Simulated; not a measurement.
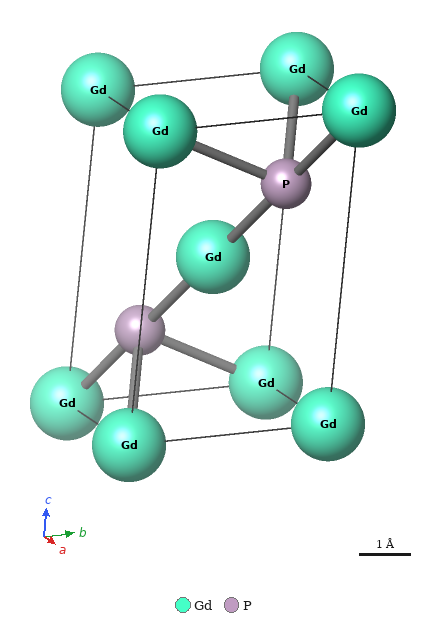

Fig. 1: The structure as given in the input (ball-and-stick view of the reduced cell, seen slightly off an axis).

**GdP: single-point calculation**

System: GdP (4 atoms in the cell).
Method: DFT, PBE, plane waves, PAW, spin-polarised.

The structure derives from a Materials Project entry. Figures and captions count atoms from 1; the log counts them from 0 in places.

### The input
```yaml
crystal:
  lattice:
    - [0.0, 2.8699375197, 2.8699375197]
    - [-2.8699375197, 2.8699375197, 0.0]
    - [-2.8699375197, -2.8699375197, 5.7398750394]
  atoms:
    - { symbol: Gd, position: [0.0, 0.0, 0.0], spin: 7.0 }
    - { symbol: Gd, position: [0.0, 0.5, 0.5], spin: 7.0 }
    - { symbol: P, position: [0.5, 0.25, 0.75] }
    - { symbol: P, position: [0.5, 0.75, 0.25] }
magnetization:
  spin_polarized: true
kpoints:
  mp_grid: { grid: [8, 8, 8] }
scf:
  occupations: { method: fermi_dirac, width: 0.05 }
  eigensolver: { kind: davidson }
hamiltonian:
  xc: pbe
  pseudopotentials: { kind: paw }
output:
  forces: true
  stress: true
  eigenvalues: true
  populations: true
```

Hardware: 2 threads of Arm Neoverse N1, 24 GiB of memory available, shared host.

Command:
```bash
dft run input.yaml --threads 2 --pin off --max-ram 6144MiB --backend cpu --events-out ev --progress --plain --runs-dir out
```

### The program's output
```
Gd: projections on atomic orbitals take those of the free atom [Kr 4d10] 4f7 5s2 5p6 5d1 6s2, of charge +0.00 (hamiltonian.pseudopotentials.projection_atoms); the dataset's partial waves leave at most 2.5e-4 of an orbital's norm unspanned inside its sphere
Engine: dft, aarch64-unknown-linux-gnu
Pseudopotentials: kind: paw
Pseudopotential: Gd, paw, valence charge 18, recommended cutoff 420 eV (normal), Gd.paw
Pseudopotential: P, paw, valence charge 5, recommended cutoff 420 eV (normal), P.paw
Functional definition: PBE
  parameter kappa = 0.804
  parameter beta = 0.06672455060314922
  exchange = pbe_x(kappa = kappa, mu = beta*pi^2/3)
  correlation = pbe_c(beta = beta)
Crystal: 4 atoms, lattice volume = 94.553 Å³
Basis set: ecut = 420 eV, 1853 PW (Γ), exchange–correlation on 60×60×96 points (8 copies of the dense FFT grid, shifted against one another)
Bands: 36, of which v1, the nominal top of the filled ones, is band 23 counted from 1 (22 counted from 0)
Symmetry: 24 space group operations
Space group: Fm-3m (ITA 225), of the structure as read, at distance tolerance 4.6e-5 Å
Magnetic group: BNS 225.116 (UNI 1618), of the structure as read, at distance tolerance 4.6e-5 Å
k-points: 65 of 512
Non-local potential: Gd, projectors of the file, l = 0: 3, l = 1: 2, l = 2: 2, l = 3: 3
Non-local potential: P, projectors of the file, l = 0: 2, l = 1: 2, l = 2: 2
PAW form: soft (Blöchl's): semilocal exchange-correlation on the pseudo side does not see the compensation charge
PAW one-centre angular grid: Gd, 590 points (default); XC on 64 Gauss nodes
PAW one-centre angular grid: P, 110 points (default); XC on 64 Gauss nodes
Initial density: superposition of atomic densities (chi_scale 0.1, normalization cell, long waves kept (reshape's long-wave potential 0.00 eV rms))
Starting moments: Σ|m| = 14 μB on 2 of 4 sites
Initial wavefunctions: pseudopotential atomic-orbital guess
Functional: x = pbe(κ = 0.804, μ = 0.2195149727645171), c = pbe(β = 0.06672455060314922)
iter 1 solved again at ethr=1.73e-3 eV; its pass at ethr=1.00e-1 eV (dr2=7.94e-1 eV) is discarded
SCF iter   1: F=—  HF=-20181.610006 eV  |F-HF|=—  |Δ(HF+E_count)|=         —  Δρ=2.90e-2 (↑1.75e-2 ↓2.90e-2)  dr2=7.37e-1  dr2_m=3.22e-1  M=13.959 μB ∫|m|=14.007 μB  β_m=0.30  ethr=1.73e-3  ⟨swp⟩=6.4  Hψ=26775  notcnv=0
Mixer restart at iter 1: flushing history
preconditioner: auto → Kerker (q_TF=auto, 2.420 Å⁻¹)  [metal: Δε(μ)=0.061 eV  Ē_g=10.672 eV  σ=0.050 eV  W_gap=0.28  n_scr=28 (ndim 8)  ℏωp=24.7 eV  f_vac=0.000  D(μ)=0.70/eV (n_scr^D=2)]
spin=Collinear: Kerker preconditioning applied to the charge; magnetization (m = ρ↑ − ρ↓) channel mixes plain (no charge-response kernel on spin).
SCF iter   2: F=—  HF=-20181.787975 eV  |F-HF|=—  |Δ(HF+E_count)|=   1.78e-1  Δρ=2.43e-2 (↑1.31e-2 ↓2.43e-2)  dr2=5.17e-1  dr2_m=2.06e-1  M=13.982 μB ∫|m|=14.055 μB  β_m=0.52  ethr=1.60e-3  ⟨swp⟩=2.1  Hψ=9373  notcnv=0  defer=2
iter 3 solved again at ethr=3.70e-5 eV; its pass at ethr=1.12e-3 eV (dr2=1.70e-2 eV) is discarded
SCF iter   3: F=—  HF=-20182.294624 eV  |F-HF|=—  |Δ(HF+E_count)|=   5.07e-1  Δρ=5.29e-3 (↑3.60e-3 ↓5.29e-3)  dr2=1.68e-2  dr2_m=1.28e-2  M=13.981 μB ∫|m|=14.216 μB  β_m=0.64  ethr=3.70e-5  ⟨swp⟩=4.0  Hψ=23605  notcnv=1  defer=20
SCF iter   4: F=—  HF=-20182.308083 eV  |F-HF|=—  |Δ(HF+E_count)|=   1.35e-2  Δρ=1.70e-3 (↑1.70e-3 ↓1.00e-3)  dr2=6.14e-3  dr2_m=5.52e-4  M=13.976 μB ∫|m|=14.271 μB  β_m=0.61  ethr=3.65e-5  ⟨swp⟩=4.1  Hψ=12961  notcnv=0  defer=20
SCF iter   5: F=—  HF=-20182.308073 eV  |F-HF|=—  |Δ(HF+E_count)|=   1.03e-5  Δρ=6.60e-4 (↑4.48e-4 ↓6.60e-4)  dr2=1.31e-3  dr2_m=4.48e-5  M=13.977 μB ∫|m|=14.271 μB  β_m=0.80  ethr=1.33e-5  ⟨swp⟩=3.3  Hψ=10462  notcnv=0  defer=8
SCF iter   6: F=—  HF=-20182.308395 eV  |F-HF|=—  |Δ(HF+E_count)|=         —  Δρ=2.70e-4 (↑2.04e-4 ↓2.70e-4)  dr2=1.24e-4  dr2_m=1.47e-6  M=13.977 μB ∫|m|=14.279 μB  β_m=0.80  ethr=2.86e-6  ⟨swp⟩=3.8  Hψ=14009  notcnv=0  defer=6
Mixer restart at iter 6: flushing history
SCF iter   7: F=—  HF=-20182.308481 eV  |F-HF|=—  |Δ(HF+E_count)|=   8.62e-5  Δρ=9.63e-5 (↑9.63e-5 ↓8.23e-5)  dr2=3.25e-6  dr2_m=5.92e-6  M=13.977 μB ∫|m|=14.279 μB  β_m=0.73  ethr=2.70e-7  ⟨swp⟩=3.7  Hψ=12113  notcnv=0  defer=2
SCF iter   8: F=—  HF=-20182.308452 eV  |F-HF|=—  |Δ(HF+E_count)|=   2.87e-5  Δρ=9.10e-5 (↑3.82e-5 ↓9.10e-5)  dr2=1.13e-5  dr2_m=7.06e-7  M=13.977 μB ∫|m|=14.278 μB  β_m=0.83  ethr=7.06e-9  ⟨swp⟩=5.0  Hψ=13025  notcnv=0  defer=2
SCF iter   9: F=—  HF=-20182.308458 eV  |F-HF|=—  |Δ(HF+E_count)|=   5.77e-6  Δρ=1.69e-5 (↑5.26e-6 ↓1.69e-5)  dr2=3.56e-7  dr2_m=3.86e-8  M=13.977 μB ∫|m|=14.278 μB  β_m=0.91  ethr=7.06e-9  ⟨swp⟩=4.4  Hψ=12186  notcnv=0  defer=3
SCF iter  10: F=—  HF=-20182.308458 eV  |F-HF|=—  |Δ(HF+E_count)|=   2.67e-7  Δρ=2.86e-6 (↑1.47e-6 ↓2.86e-6)  dr2=1.76e-8  dr2_m=1.13e-9  M=13.977 μB ∫|m|=14.278 μB  β_m=0.96  ethr=7.75e-10  ⟨swp⟩=4.3  Hψ=10801  notcnv=0  defer=4
SCF iter  11: F=-20182.308458 eV  HF=-20182.308458 eV  |F-HF|=7.86e-10  |Δ(HF+E_count)|=   1.42e-8  Δρ=1.54e-6 (↑5.05e-7 ↓1.54e-6)  dr2=3.17e-9  dr2_m=4.21e-10  M=13.977 μB ∫|m|=14.278 μB  ethr=3.83e-11  ⟨swp⟩=4.6  Hψ=10537  notcnv=0  defer=2
SCF 1 converged in 11 iterations: F = -20182.308458 eV  dr2 = 3.17e-9
  Residual-converged pass: ⟨swp⟩=3.3  Hψ=8687  notcnv=0  max |occ|·‖R‖ = 6.7e-6 eV (tolerance 6.7e-6 eV)  dr2=2.96e-9  dr2_m=4.09e-10  dr2_onsite=1.07e-9  max |Δocc| = 5.4e-10
  greatest PAW one-centre occupation: 0.999 electrons in one spin orbital (limit 2), on the Gd atom at site 1 (counted from 0), in its partial waves of l = 0
```

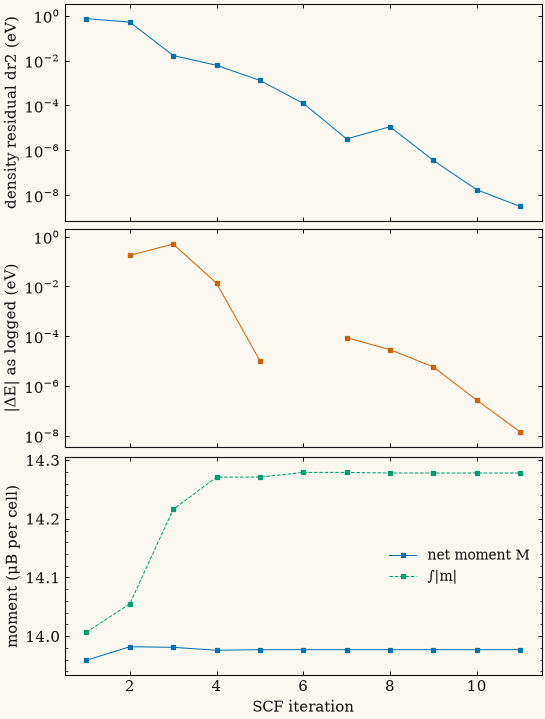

Fig. 2: Convergence of the self-consistent field: density residual dr2, size of the energy change and magnetic moment against the SCF iteration. The residual comes down, with one marked jump up, by a factor of about 3, at step 8. The net moment stays at 14.0 μB per cell.

```
the search or the solves at the SCF's close seem to have found levels that the self-consistency loop had missed (the run counts 3). By its estimate they hold under 1e-12 electrons; where the run keeps them, the occupations were computed again with them
SCF converged after 11 iterations
Magnetization: 13.9768 μB (29.9884 up, 16.0116 down)
Absolute magnetization: 14.2783 μB (∫|ρ↑−ρ↓|, with the PAW one-centre terms)
Spin contamination: 0.0588 ħ² per cell (⟨S²⟩ above its minimum at these occupations)
Per-site moments (μB) at R_I (Å): [(6.935586597545378, 1.18384922687625), (6.935586597545378, 1.18384922687625), (-0.072803950703604, 1.18384922687625), (-0.072803950703604, 1.18384922687625)]
Free energy (F): -20182.308458 eV
Harris-Foulkes:  -20182.308458 eV  (|F-HF|=7.86e-10)
Internal energy: -20182.304882 eV  (E = F + TS)
E sigma→0 (E₀):  -20182.306670 eV
Entropy (-TS):   -0.003576 eV (-0.894 meV/atom)
Fermi energy:    10.966351 eV
--- Per-component energies (eV) ---
  E_band       = -33.883990
  E_kinetic    = 947.893301
  E_local      = -4504.560783  (includes V_loc(G=0)·N_el)
  E_nonlocal   = 644.046915
  E_hartree    = 1865.504451
  E_xc         = -592.320239
  E_vxc        = -630.967692  (∫ρ·V_xc dr)
  E_paw        = -14036.562477  (= ΣΔE_a)
  E_vpaw       = -221.300729  (= ΣTr[D̂ρ^β])
  E_aug_tail   = 0.000007  (compensation charges beyond the density's cutoff)
  E_ewald      = -4506.306058
  E_smearing   = -0.003576  (= −TS)
  E_closure    = 0.000000  (closes the sum)
  Σ components = -20182.308458   (vs F -20182.308458, Δ=0.00e0)
--- Forces (eV/Å), atoms counted from 1 ---
  atom   1  Gd    -0.00000000    -0.00000000     0.00000000
  atom   2  Gd    -0.00000000     0.00000000     0.00000000
  atom   3  P      0.00000000     0.00000000     0.00000000
  atom   4  P      0.00000000     0.00000000     0.00000000
  max |Σ_I F_I| component: 4.79e-29 eV/Å
--- Stress (GPa, compression-positive) ---
       -0.270654      -0.014791       0.014791
       -0.014791      -0.270654       0.014791
        0.014791       0.014791      -0.270654
  P = ⅓ Tr σ = -0.2707 GPa (-2.707 kbar)
--- Band table (eV; the first three rows and the last of 130) ---
  k-point 0 ↑: bands = ["-33.5505", "-33.5368", "-11.1576", "-10.8967", "-10.8967", "-10.8684", "-10.8682", "-10.8682", "0.7367", "2.3832", "6.7636", "6.8131", "6.8131", "6.8131", "6.8675", "6.8906", "6.8906", "6.8980", "6.9387", "6.9387", "6.9494", "6.9494", "6.9495", "6.9520", "6.9784", "8.8833", "8.8833", "11.6393", "11.6393", "11.6394", "12.2884", "12.2885", "12.2885", "13.0571", "13.0571", "15.0520"]
  k-point 1 ↑: bands = ["-33.5500", "-33.5374", "-11.1471", "-10.8956", "-10.8956", "-10.8799", "-10.8693", "-10.8693", "0.7868", "2.2978", "6.7646", "6.8110", "6.8162", "6.8162", "6.8687", "6.8919", "6.8919", "6.9007", "6.9323", "6.9323", "6.9470", "6.9470", "6.9496", "6.9519", "7.1119", "8.9412", "8.9412", "11.1681", "11.3051", "11.3051", "12.4047", "12.4047", "12.5370", "13.4154", "13.4154", "14.5580"]
  k-point 2 ↑: bands = ["-33.5485", "-33.5389", "-11.1169", "-10.9125", "-10.8925", "-10.8925", "-10.8724", "-10.8724", "0.9327", "2.0719", "6.7692", "6.8051", "6.8256", "6.8256", "6.8724", "6.8939", "6.8939", "6.8978", "6.9174", "6.9174", "6.9403", "6.9403", "6.9499", "6.9517", "7.4937", "9.1120", "9.1120", "10.3775", "10.7515", "10.7515", "12.6233", "12.6233", "12.7872", "13.9899", "14.1667", "14.1667"]
  k-point 64 ↓: bands = ["-30.4705", "-30.4679", "-8.9607", "-8.8874", "-8.8442", "-8.7544", "-8.7185", "-8.6932", "1.9793", "2.2415", "7.6808", "8.6246", "9.0142", "9.1155", "9.2690", "9.6547", "11.7954", "11.9744", "12.0108", "12.0674", "12.0722", "12.0735", "12.1228", "12.1275", "12.1314", "12.1404", "12.1643", "12.1730", "12.2247", "12.2923", "13.1981", "14.7276", "14.9191", "16.3347", "16.4376", "16.5311"]
--- Löwdin populations: 4 sites ---
  site symbol       q [e]    m [muB]
     0     Gd     17.5754     7.0899
     1     Gd     17.5754     7.0899
     2      P      5.3865    -0.1047
     3      P      5.3865    -0.1047
  spilling = 0.001653 (of n_electrons = 46.000000)
```

### File populations.tsv
```
# site	symbol	l	j	q_up	q_dn
# orbitals = lowdin
# n_electrons = 46.000000
# spilling = 0.001653
# projection_atom_Gd: [Kr 4d10] 4f7 5s2 5p6 5d1 6s2
0	Gd	0_5S	-	0.985943	0.988355
0	Gd	0_6S	-	0.227161	0.215477
0	Gd	1_5P	-	2.993514	2.989805
0	Gd	2_5D	-	1.133906	0.931497
0	Gd	3_4F	-	6.992143	0.117640
1	Gd	0_5S	-	0.985943	0.988355
1	Gd	0_6S	-	0.227161	0.215477
1	Gd	1_5P	-	2.993514	2.989805
1	Gd	2_5D	-	1.133906	0.931497
1	Gd	3_4F	-	6.992143	0.117640
2	P	0_3S	-	0.726132	0.735050
2	P	1_3P	-	1.914788	2.010574
3	P	0_3S	-	0.726132	0.735050
3	P	1_3P	-	1.914788	2.010574
```

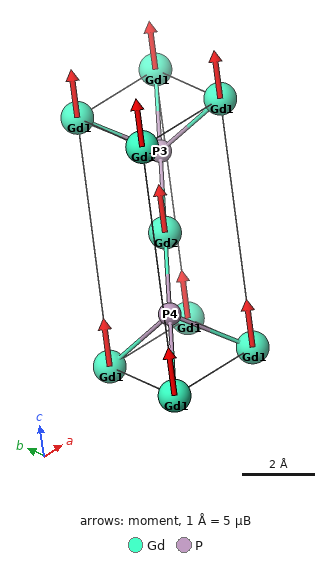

Fig. 3: Magnetic moments of the sites as red arrows (ball-and-stick view of the reduced cell, seen slightly off an axis; atoms are numbered from 1 in the order of the input); small moments hardly show. The run is collinear, so the axis drawn is arbitrary. Site moments: Gd1, Gd2 (6.94 μB); P3, P4 (−0.07 μB). They are counted near the atoms and needn't add up to the moment of the cell.

### Results in brief

```csv
quantity,value
outcome,converged
space group (tolerance 0.01 Å),Fm-3m (225)
electrons treated,46
free energy,−20182.3085 eV
Fermi energy,10.966 eV
net moment of the cell,13.98 μB
integrated absolute moment,14.28 μB
pressure,−0.27 GPa
largest force (length of the vector),under 0.001 eV/Å
wall time,44 s (CPU time 84 s)
peak memory,0.56 GiB
```

### Notes

Settings chosen away from the usual ones: scf.eigensolver.kind = "davidson".
